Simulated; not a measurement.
# BP (F-43m): S_P, q = −1

Wanted: the geometry of S_P at charge −1 in BP (F-43m), and the states that it brings. We take a cell of 54 host atoms with 1 P taken out and 1 S put in.

Program: an electronic-structure code. Level of theory: plane-wave PAW DFT, r2SCAN; relaxation and single points of a defect supercell at fixed charge in a uniform background. Results are calculated unless marked as measured.

## (1) The structure

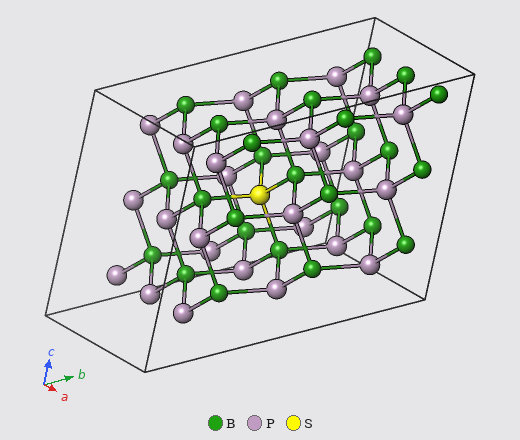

The cell as given, slightly off an axis (boron green, phosphorus pink, sulfur yellow).

The cell holds 54 atoms: 27 B, 26 P and 1 S. Its edges and angles: a = 9.623 Å, b = 9.623 Å, c = 9.623 Å, α = 60.0°, β = 60.0°, γ = 60.0°. It derives from BP (space group F-43m). Nearest the centre at fractional (0.250, 0.583, 0.583): S10 at 0.00 Å, B35 at 1.96 Å, B29 at 1.96 Å, B17 at 1.96 Å, B33 at 1.96 Å, P28 at 3.21 Å, P14 at 3.21 Å, P6 at 3.21 Å. The cell carries charge −1.

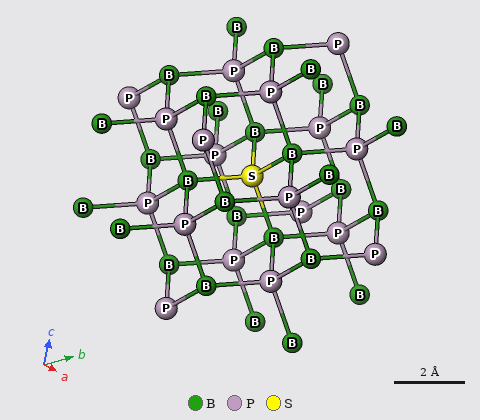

The atoms within 5 Å of the centre.

Coordinates:

```xyz
54
Lattice="0.0000 6.8046 6.8046 6.8046 0.0000 6.8046 6.8046 6.8046 0.0000" Properties=species:S:1:pos:R:3 pbc="T T T"
B     0.0000    0.0000    0.0000
P     3.4023    3.4023    3.4023
B     2.2682    2.2682    0.0000
P     5.6705    5.6705    3.4023
B     4.5364    4.5364    0.0000
P     7.9386    7.9386    3.4023
B     2.2682    0.0000    2.2682
P     5.6705    3.4023    5.6705
B     4.5364    2.2682    2.2682
S     7.9386    5.6705    5.6705
B     6.8046    4.5364    2.2682
P    10.2068    7.9386    5.6705
B     4.5364    0.0000    4.5364
P     7.9386    3.4023    7.9386
B     6.8046    2.2682    4.5364
P    10.2068    5.6705    7.9386
B     9.0727    4.5364    4.5364
P    12.4750    7.9386    7.9386
B     0.0000    2.2682    2.2682
P     3.4023    5.6705    5.6705
B     2.2682    4.5364    2.2682
P     5.6705    7.9386    5.6705
B     4.5364    6.8046    2.2682
P     7.9386   10.2068    5.6705
B     2.2682    2.2682    4.5364
P     5.6705    5.6705    7.9386
B     4.5364    4.5364    4.5364
P     7.9386    7.9386    7.9386
B     6.8046    6.8046    4.5364
P    10.2068   10.2068    7.9386
B     4.5364    2.2682    6.8046
P     7.9386    5.6705   10.2068
B     6.8046    4.5364    6.8046
P    10.2068    7.9386   10.2068
B     9.0727    6.8046    6.8046
P    12.4750   10.2068   10.2068
B     0.0000    4.5364    4.5364
P     3.4023    7.9386    7.9386
B     2.2682    6.8046    4.5364
P     5.6705   10.2068    7.9386
B     4.5364    9.0727    4.5364
P     7.9386   12.4750    7.9386
B     2.2682    4.5364    6.8046
P     5.6705    7.9386   10.2068
B     4.5364    6.8046    6.8046
P     7.9386   10.2068   10.2068
B     6.8046    9.0727    6.8046
P    10.2068   12.4750   10.2068
B     4.5364    4.5364    9.0727
P     7.9386    7.9386   12.4750
B     6.8046    6.8046    9.0727
P    10.2068   10.2068   12.4750
B     9.0727    9.0727    9.0727
P    12.4750   12.4750   12.4750
```

Known beforehand: the electronic dielectric constant, 9.31, and the static one, 9.42, computed on the host (DFPT, PBEsol, on the r2SCAN cell), and a cell off the functional's own equilibrium shifts the ionic part.

The cell's shortest repeat is 9.6 Å.

## (2) Relaxing the atoms, r2SCAN

Random displacements of about 0.05 Å break the site symmetry at the start, so that the relaxation can reach a distorted minimum if there is one. Forces are taken on a 2×2×2 shifted mesh. The cell holds 1 electron more than the neutral one, with a uniform background that keeps it neutral on the whole.

Contents of qm1.relax/input.yaml:

```yaml
crystal:
  lattice:
    - [0.0, 2.26818541, 2.26818541]
    - [2.26818541, 0.0, 2.26818541]
    - [2.26818541, 2.26818541, 0.0]
  atoms:
    - { symbol: B, position: [0.0, 0.0, 0.0] }
    - { symbol: P, position: [0.75, 0.75, 0.75] }
  supercell: [3, 3, 3]
  defects: [{ substitution: { at: 9, symbol: S } }]
total_charge: -1
basis:
  ecutwfc: 500
  xc_grid: 2
hamiltonian:
  xc: r2scan
  pseudopotentials: { kind: paw, paw: { folder: soft_1 } }
kpoints:
  mp_grid: { grid: [2, 2, 2], shift: [0.5, 0.5, 0.5] }
scf:
  occupations: { method: fixed }
  max_iter: 100
output:
  forces: true
  charged_corrections: { epsilon: 9.31, static_epsilon: 9.42 }
relax:
  f_tol: 0.02
  max_steps: 80
  random_displacement: { amplitude: 0.05, seed: 7743 }
checkpoint:
  write: "../qm1.relax.run"
  compress: false
  write_wavefunctions: true
  write_every: 100000
```

Command:

```sh
> dft run input.yaml --threads 4 --pin off --max-ram 7536MiB --backend cpu --events-out ev --progress --plain --runs-dir out
```

Numbers of over 12 decimals in the logs are rounded to 6 here.

Output:

```text
[... repeated set-up lines and file paths are left out, and long positions are rounded to six places ...]
Engine: dft, aarch64-unknown-linux-gnu
Pseudopotentials: kind: paw
Pseudopotential: B, paw, valence charge 3, recommended cutoff 500 eV (meta_gga), soft_1/B.paw
Pseudopotential: P, paw, valence charge 5, recommended cutoff 500 eV (meta_gga), soft_1/P.paw
Pseudopotential: S, paw, valence charge 6, recommended cutoff 500 eV (meta_gga), soft_1/S.paw
Functional definition: r2SCAN
  parameter k0 = 0.174
  parameter k1 = 0.065
  parameter a1 = 4.9479
  exchange = r2scan_x(k0 = k0, k1 = k1, a1 = a1)
  correlation = r2scan_c
Crystal: 54 atoms, lattice volume = 630.129 Å³
Basis set: ecut = 500 eV, 16049 PW (Γ), exchange–correlation on 144×144×144 points (8 copies of the dense FFT grid, shifted against one another)
Bands: 163, of which v1, the nominal top of the filled ones, is band 109 counted from 1 (108 counted from 0)
Symmetry: 1 space group operations
k-points: 4 of 8 (time reversal used)
Non-local potential: B, projectors of the file, l = 0: 2, l = 1: 2, l = 2: 1
Non-local potential: P, projectors of the file, l = 0: 2, l = 1: 2, l = 2: 1
Non-local potential: S, projectors of the file, l = 0: 2, l = 1: 2, l = 2: 1
PAW form: soft (Blöchl's): semilocal exchange-correlation on the pseudo side does not see the compensation charge
PAW frozen core: B, regenerated for the run's functional (the file was generated under x = pbe(κ = 0.804, μ = 0.219515), c = pbe(β = 0.066725))
PAW frozen core: P, regenerated for the run's functional (the file was generated under x = pbe(κ = 0.804, μ = 0.219515), c = pbe(β = 0.066725))
PAW frozen core: S, regenerated for the run's functional (the file was generated under x = pbe(κ = 0.804, μ = 0.219515), c = pbe(β = 0.066725))
PAW one-centre angular grid: B, 302 points (default); XC on 223 of its mesh's 2233 points in the sphere
PAW one-centre angular grid: P, 302 points (default); XC on 160 Gauss nodes
PAW one-centre angular grid: S, 302 points (default); XC on 160 Gauss nodes
Initial density: superposition of atomic densities (chi_scale 0.1, normalization cell, long waves kept (reshape's long-wave potential 0.14 eV rms))
Initial wavefunctions: pseudopotential atomic-orbital guess
Functional: x = r2scan, c = r2scan; τ floored in thin density (d = 2e-4 eV/Å³)
SCF iter   1: F=—  HF=-24894.725543 eV  |F-HF|=—  |Δ(HF+E_count)|=         —  Δρ=8.62e-2  dr2=5.60e1  dr2_τ=5.78e0  ethr=3.10e-3  ⟨swp⟩=5.8  Hψ=2329  notcnv=0  defer=199
preconditioner: auto → Resta (q_TF=auto, 2.286 Å⁻¹)  ε∞=4.5  [insulator: Δε(μ)=0.001 eV  Ē_g=11.715 eV  n_scr=136 (ndim 8)  ℏωp=21.8 eV  f_vac=0.000  ε∞_Penn≈4.5]
SCF iter   2: F=—  HF=-24884.165103 eV  |F-HF|=—  |Δ(HF+E_count)|=    1.06e1  Δρ=4.24e-2  dr2=1.12e1  dr2_τ=2.65e-1  ethr=3.10e-3  ⟨swp⟩=3.8  Hψ=1183  notcnv=0  defer=202
SCF iter   3: F=—  HF=-24882.935608 eV  |F-HF|=—  |Δ(HF+E_count)|=    1.23e0  Δρ=9.20e-3  dr2=5.57e-1  dr2_τ=1.69e-2  ethr=3.10e-3  ⟨swp⟩=3.5  Hψ=910  notcnv=0  defer=204
SCF iter   4: F=—  HF=-24882.958244 eV  |F-HF|=—  |Δ(HF+E_count)|=   2.26e-2  Δρ=1.51e-3  dr2=1.33e-2  dr2_τ=8.57e-4  ethr=2.55e-4  ⟨swp⟩=2.2  Hψ=993  notcnv=0  defer=205
SCF iter   5: F=—  HF=-24882.962210 eV  |F-HF|=—  |Δ(HF+E_count)|=   3.97e-3  Δρ=4.17e-4  dr2=2.06e-3  dr2_τ=1.06e-4  ethr=6.10e-6  ⟨swp⟩=3.8  Hψ=926  notcnv=0  defer=208
SCF iter   6: F=—  HF=-24882.962050 eV  |F-HF|=—  |Δ(HF+E_count)|=   1.60e-4  Δρ=8.12e-5  dr2=7.18e-5  dr2_τ=3.36e-6  ethr=9.45e-7  ⟨swp⟩=2.5  Hψ=780  notcnv=0  defer=208
SCF iter   7: F=-24882.962051 eV  HF=-24882.962054 eV  |F-HF|=3.27e-6  |Δ(HF+E_count)|=   4.24e-6  Δρ=2.22e-5  dr2=5.19e-6  dr2_τ=2.12e-7  ethr=4.59e-9  ⟨swp⟩=6.0  Hψ=2322  notcnv=0
SCF 1 converged in 7 iterations: F = -24882.962051 eV  dr2 = 5.19e-6
  greatest PAW one-centre occupation: 0.846 electrons in one spin orbital (limit 2), on the S atom at site 9 (counted from 0), in its partial waves of l = 0
relax step   1: F+E_penalty+E_count = -24882.96205090 eV  Δ(F+E_penalty+E_count) = +0.000e0 eV  max|allowed force component| = 1.570e0 eV/Å  Δτ_max = 0.0000 Å  (7 SCF iters, dr2 threshold 1.00e-5 eV, accepted)
[... the SCF cycles and remarks between the steps are left out from here to the last step ...]
relax step   2: F+E_penalty+E_count = -24884.07786514 eV  Δ(F+E_penalty+E_count) = -1.116e0 eV  max|allowed force component| = 8.586e-1 eV/Å  Δτ_max = 0.0666 Å  (5 SCF iters, dr2 threshold 1.00e-4 eV, accepted)
relax step   3: F+E_penalty+E_count = -24884.35804524 eV  Δ(F+E_penalty+E_count) = -2.802e-1 eV  max|allowed force component| = 1.536e-1 eV/Å  Δτ_max = 0.0698 Å  (4 SCF iters, dr2 threshold 4.61e-5 eV, accepted)
relax step   4: F+E_penalty+E_count = -24884.35056995 eV  Δ(F+E_penalty+E_count) = +7.475e-3 eV  max|allowed force component| = 3.046e-1 eV/Å  Δτ_max = 0.0385 Å  (5 SCF iters, dr2 threshold 1.47e-6 eV, rejected (line search))
SCF iter   1: F=—  HF=-24884.363541 eV  |F-HF|=—  |Δ(HF+E_count)|=         —  Δρ=1.07e-3  dr2=9.23e-3  dr2_τ=3.42e-3  ethr=4.06e-5  ⟨swp⟩=6.0  Hψ=1324  notcnv=0  defer=208
SCF iter   2: F=—  HF=-24884.362945 eV  |F-HF|=—  |Δ(HF+E_count)|=   5.96e-4  Δρ=5.67e-4  dr2=1.94e-3  dr2_τ=1.55e-5  ethr=4.23e-6  ⟨swp⟩=2.0  Hψ=955  notcnv=0  defer=208
SCF iter   3: F=—  HF=-24884.362641 eV  |F-HF|=—  |Δ(HF+E_count)|=   3.04e-4  Δρ=8.74e-5  dr2=3.57e-5  dr2_τ=2.03e-6  ethr=8.90e-7  ⟨swp⟩=2.0  Hψ=904  notcnv=0  defer=208
SCF iter   4: F=—  HF=-24884.362447 eV  |F-HF|=—  |Δ(HF+E_count)|=   1.94e-4  Δρ=2.44e-5  dr2=3.55e-6  dr2_τ=1.18e-7  ethr=1.64e-8  ⟨swp⟩=3.0  Hψ=905  notcnv=0  defer=201
SCF iter   5: F=—  HF=-24884.362448 eV  |F-HF|=—  |Δ(HF+E_count)|=   9.42e-7  Δρ=5.71e-6  dr2=4.02e-7  dr2_τ=1.66e-8  ethr=1.63e-9  ⟨swp⟩=2.0  Hψ=901  notcnv=0  defer=201
SCF iter   6: F=-24884.362448 eV  HF=-24884.362448 eV  |F-HF|=2.62e-9  |Δ(HF+E_count)|=   3.64e-8  Δρ=1.70e-6  dr2=2.08e-8  dr2_τ=7.26e-10  ethr=4.59e-11  ⟨swp⟩=6.0  Hψ=2202  notcnv=0
SCF 5 converged in 6 iterations: F = -24884.362448 eV  dr2 = 2.08e-8
relax step   5: F+E_penalty+E_count = -24884.36244761 eV  Δ(F+E_penalty+E_count) = -4.402e-3 eV  max|allowed force component| = 1.777e-2 eV/Å  Δτ_max = 0.0136 Å  (6 SCF iters, accepted)
NSCF: frozen V_eff on 4 k-points
the band table was solved once a step of the walk had ended and its energy, with any forces and stress, was formed, with the checks that follow a solve (3968 applications of the Hamiltonian). They found nothing against the state; [...]
iter 1 solved again at ethr=9.57e-12 eV; its pass at ethr=3.10e-3 eV (dr2=2.09e-8 eV) is discarded
SCF iter   1: F=—  HF=-24884.362448 eV  |F-HF|=—  |Δ(HF+E_count)|=         —  Δρ=1.70e-6  dr2=2.08e-8  dr2_τ=7.25e-10  ethr=9.57e-12  ⟨swp⟩=1.0  Hψ=1820  notcnv=0
SCF iter   2: F=-24884.362448 eV  HF=-24884.362448 eV  |F-HF|=3.31e-9  |Δ(HF+E_count)|=   5.33e-9  Δρ=1.04e-6  dr2=6.02e-9  dr2_τ=1.12e-10  ethr=9.56e-12  ⟨swp⟩=3.8  Hψ=1543  notcnv=0
SCF 6 converged in 2 iterations: F = -24884.362448 eV  dr2 = 6.02e-9
NSCF: frozen V_eff on 4 k-points
the band table was solved once a step of the walk had ended and its energy, with any forces and stress, was formed, with the checks that follow a solve (2485 applications of the Hamiltonian). They found nothing against the state; [...]
SCF converged after 2 iterations
Free energy (F): -24884.362448 eV
Harris-Foulkes:  -24884.362448 eV  (|F-HF|=3.31e-9)
Internal energy: -24884.362448 eV  (E = F + TS)
E sigma→0 (E₀):  -24884.362448 eV
Fermi energy:    10.853474 eV
--- Per-component energies (eV) ---
  E_band       = 514.240447
  E_kinetic    = 3309.311990
  E_local      = -1675.871953  (includes V_loc(G=0)·N_el)
  E_nonlocal   = 1055.227975
  E_hartree    = 474.813184
  E_xc         = -2766.220449
  E_vxc        = -2980.922234  (∫ρ·V_xc dr)
  E_paw        = -17483.235905  (= ΣΔE_a)
  E_vpaw       = -278.935722  (= ΣTr[D̂ρ^β])
  E_aug_tail   = 0.000008  (compensation charges beyond the density's cutoff)
  E_vtau       = 135.804034  (kinetic-family band-sum trace: ∫τ·v_τ [+ j·A + Jᵃ·Aᵃ] dr)
  E_ewald      = -7795.417693
  E_core_change = -2.969605  (= ΣΔE_core)
  E_smearing   = -0.000000  (= −TS)
  E_closure    = 0.000000  (closes the sum)
  E_deformation_potential = -16.227872  (in the stress; not in F)
  Σ components = -24884.362448   (vs F -24884.362448, Δ=0.00e0)
--- Forces (eV/Å), atoms counted from 1 ---
  atom   1  B     -0.00086936    -0.00164368     0.00259766
  atom   2  P      0.00082537    -0.00353888     0.00409711
  [... 5 atoms left out ...]
  atom   8  P     -0.01345029    -0.00868868    -0.00087037
  [... 1 atom left out ...]
  atom  10  S     -0.00331868     0.01780946    -0.00404347
  [... 3 atoms left out ...]
  atom  14  P     -0.00184442    -0.00582665     0.00950285
  [... 1 atom left out ...]
  atom  16  P      0.00474991    -0.00088926     0.00402223
  atom  17  B      0.00277285    -0.00068742     0.00589059
  [... 4 atoms left out ...]
  atom  22  P     -0.00116647     0.00453208     0.00123969
  [... 3 atoms left out ...]
  atom  26  P     -0.01010070     0.00125648     0.00643112
  [... 2 atoms left out ...]
  atom  29  B      0.00471411    -0.00419264    -0.00092709
  [... 3 atoms left out ...]
  atom  33  B      0.00479472     0.00204953     0.00244160
  [... 1 atom left out ...]
  atom  35  B      0.00156943    -0.00262163     0.00103612
  [... 19 atoms left out ...]
  max |Σ_I F_I| component: 4.94e-3 eV/Å
--- Charged-cell corrections in eV (Makov–Payne, q = -1.000 e, ε = 9.420) ---
  F (periodic)     = -24884.362448  (uncorrected; the corrections below are reported, never added to it)
  E_corr1          = +0.257494  (monopole, q²α_M/2εL)
  F Makov-Payne    = -24884.104953  (F + E_corr1; no measured alignment; for a localised charge, not one spread in a band: unchecked)
  no potential alignment in this run, which stands beside a crystal: run the host's input off dft write-host-input, and read the two finished runs by dft place-levels (neither reads a slab, a wire or a sheet, whose cell leaves a vacuum)
--- Band table (eV) ---
  k-point 0: bands = ["-7.7022", "-6.5963", "-5.7804", "-5.2560", [... 155 left out ...] "15.5326", "15.6718", "15.6720", "16.5763"]
  k-point 1: bands = ["-7.6517", "-6.4451", "-6.1003", "-5.7547", [... 155 left out ...] "15.6295", "15.6392", "15.7008", "15.7947"]
  [... further k-points left out ...]
--- Relaxed structure (5 steps of the walk, 4 accepted, 0 SCFs on fresh bases) ---
  F+E_penalty+E_count = -24884.36244761 eV   max|allowed force component| = 1.777e-2 eV/Å
  atoms:
    - { symbol: B, position: [-0.000746, -0.000142, 0.000431] }
    - { symbol: P, position: [0.249457, 0.249514, 0.250079] }
    [... 5 atoms left out ...]
    - { symbol: P, position: [0.248717, 0.582242, 0.250531] }
    [... 1 atom left out ...]
    - { symbol: S, position: [0.249068, 0.582735, 0.583076] }
    [... 3 atoms left out ...]
    - { symbol: P, position: [0.248857, 0.917127, 0.250441] }
    [... 1 atom left out ...]
    - { symbol: P, position: [0.248265, 0.917272, 0.582281] }
    - { symbol: B, position: [-0.006268, 0.669156, 0.669690] }
    [... 4 atoms left out ...]
    - { symbol: P, position: [0.583680, 0.249868, 0.582875] }
    [... 3 atoms left out ...]
    - { symbol: P, position: [0.583638, 0.582373, 0.250429] }
    [... 2 atoms left out ...]
    - { symbol: B, position: [0.335717, 0.327168, 0.669698] }
    [... 3 atoms left out ...]
    - { symbol: B, position: [0.335664, 0.669161, 0.327751] }
    [... 1 atom left out ...]
    - { symbol: B, position: [0.333816, 0.667295, 0.667814] }
    [... 19 atoms left out ...]
```

The job ended after 2.5 min (4 threads of Arm Neoverse V1, shared host; peak memory 3 GiB; 9.8 min of CPU time).

Step by step:

| step | energy less that of the first step (eV) | largest force component (eV/Å) |
| --- | --- | --- |
| 1 | 0.0000 | 1.5704 |
| 2 | -1.1158 | 0.8586 |
| 3 | -1.3960 | 0.1536 |
| 4 | -1.3885 | 0.3046 |
| 5 | -1.4004 | 0.0178 |

Relaxation step 4 was tried and not accepted.

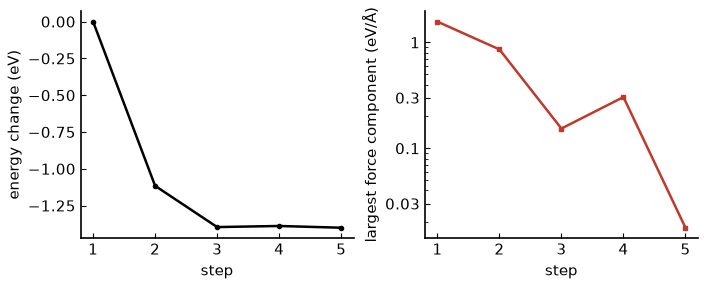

Energy and largest force along the relaxation.

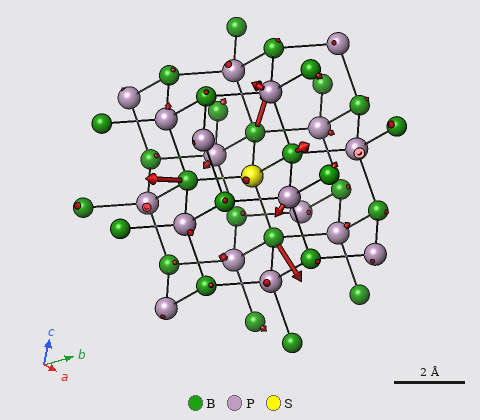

Displacements in the relaxation from the typed sites near the centre, exaggerated, the mean shift taken out; the longest in the cell stands for 0.05 Å.

The atoms that moved most (Å, from the sites as typed, ahead of the random displacement, the mean shift of all atoms taken out):

| atom | dx | dy | dz | length |
| --- | --- | --- | --- | --- |
| B29 | -0.020 | 0.039 | -0.020 | 0.048 |
| B17 | 0.039 | -0.020 | -0.020 | 0.048 |
| B33 | -0.020 | -0.020 | 0.039 | 0.048 |
| B35 | 0.013 | 0.013 | 0.013 | 0.023 |
| P16 | -0.002 | -0.017 | -0.002 | 0.017 |
| P28 | -0.017 | -0.002 | -0.002 | 0.017 |
| P12 | -0.002 | -0.002 | -0.017 | 0.017 |
| P4 | -0.003 | -0.011 | -0.003 | 0.011 |

The largest force component ends at 0.0178 eV/Å, within the tolerance of 0.02 eV/Å. The energy fell by 1.40 eV, counted from the randomly displaced start.

Neighbours of S10 at the end:

| atom | distance (Å) |
| --- | --- |
| B35 | 1.996 |
| B33 | 2.006 |
| B17 | 2.006 |
| B29 | 2.008 |
| P8 | 3.204 |
| P46 | 3.204 |
| P4 | 3.206 |
| P14 | 3.209 |
| P52 | 3.210 |
| P26 | 3.210 |
| P48 | 3.211 |
| P16 | 3.212 |
| P22 | 3.212 |
| P6 | 3.212 |
| P12 | 3.213 |
| P28 | 3.213 |

(Continued in part 2 of 2.)

[Logs are printed without paths, hosts, clocks, repeated set-up lines and the standing remarks that a program may print on its own settings, such as how far it seeks lower states.]

[Hosts, paths, dates, database ids (printed as entryN), source tags and the programs' standing remarks are cut or masked in the printed files.]

[A defect's name tells the site on which it was built; relaxed atoms can leave that site.]

[For some hosts the program warned that the k-mesh of the response run may be too coarse for force constants and the static dielectric constant; such warnings are not shown here.]
